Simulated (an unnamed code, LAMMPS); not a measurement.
# Settings and their price: glassy 69SiO2-19Al2O3-6SrO-6Li2O (mol %) (106 atoms)

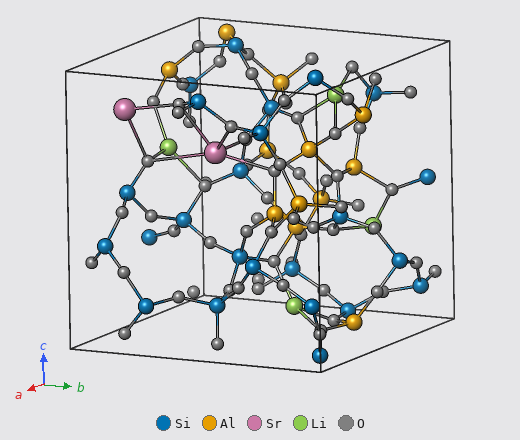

The cell (silicon blue, aluminium orange, strontium pink, lithium green, oxygen grey). Bonds to atoms that aren't drawn are left out. Some periodic images of atoms are drawn too.

Density of this cell: 2.31 g/cm³. The cell holds 106 atoms: 22 Si, 12 Al, 2 Sr, 4 Li and 66 O. Its edges and angles: a = 11.659 Å, b = 11.659 Å, c = 11.659 Å, α = 90.0°, β = 90.0°, γ = 90.0°. 106 atoms (22 Si, 12 Al, 2 Sr, 4 Li, 66 O) placed at random at 2.31 g/cm³, melted at 4000 K for 10 ps at fixed volume with the Morse and Coulomb pair potential with partial charges (Pedone, Malavasi, Menziani, Cormack and Segre, J. Phys. Chem. B 110, 11780 (2006)). Quenched from 4000 K to 300 K at 50 K/ps and fixed volume, held 5 ps.

Geometry: as in the input.

Reference run: Kohn-Sham DFT, PBE, PAW (set soft_2), plane waves (unnamed code), cutoff 420 eV, Γ point, fixed occupations.

* r.m.s. force component: 1.287 eV/Å
* pressure: 3.36 GPa
* gap (highest filled to lowest empty level): 3.283 eV
* SCF cycles: 9
* time: 15 s on 8 threads of Arm Neoverse V1, shared host

Q: Estimate how much each variant changes the results, and its time and memory.
- functional BLYP
- JTH PAW set (1380 eV)
- dispersion D3(BJ)+ATM
- accuracy high

Each row is set against the plane-wave reference (Kohn-Sham DFT, PBE, PAW (set soft_2), plane waves; r.m.s. force component 1.29 eV/Å). Energies are set beside the reference only for runs with its functional, potentials and electron count. Times are for 8 threads of Arm Neoverse V1, shared host. The reference's time includes ELF and grids, which some other runs skip.

| run | Δ force, r.m.s. (meV/Å) | share of r.m.s. force (%) | Δ energy (meV/atom) | Δ pressure (GPa) | Δ gap (eV) | cycles | time | host memory (GiB) |
| --- | --- | --- | --- | --- | --- | --- | --- | --- |
| reference | - | - | - | - | - | 9 | 15 s | 2.0 |
| functional BLYP | 33.6 | 2.61 | - | 1.21 | -0.0115 | 10 | 15 s | 2.0 |
| JTH PAW set (1380 eV) | 95.5 | 7.42 | - | -0.755 | 5.0e-4 | 13 | 1.9 min | 13 |
| dispersion D3(BJ)+ATM | 9.13 | 0.709 | - | -1.35 | 0 | 9 | 15 s | 2.1 |
| accuracy high | 0.014 | 0.0011 | 0 | 0 | 0 | 11 | 17 s | 2.2 |

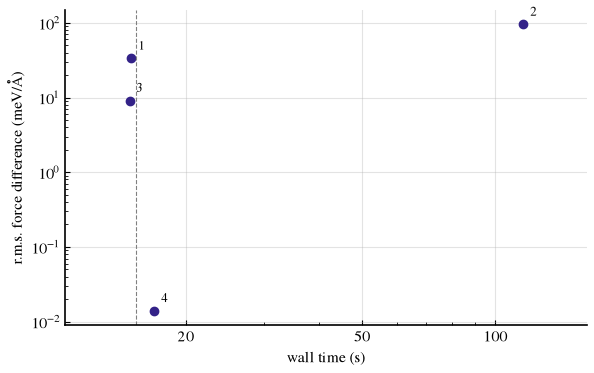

Force difference from the reference against wall time; the dashed line marks the reference's time. Points: 1 functional BLYP; 2 JTH PAW set (1380 eV); 3 dispersion D3(BJ)+ATM; 4 accuracy high.

Among the changes of functional, dispersion, potentials or spin set against this reference, JTH PAW set (1380 eV) moves the forces most, by 96 meV/Å r.m.s. (7.4 %). The setting accuracy high changes forces by 0.014 meV/Å r.m.s. 

[Hosts, paths, dates, database ids (printed as entryN), source tags and the programs' standing remarks are cut or masked in the printed files.]
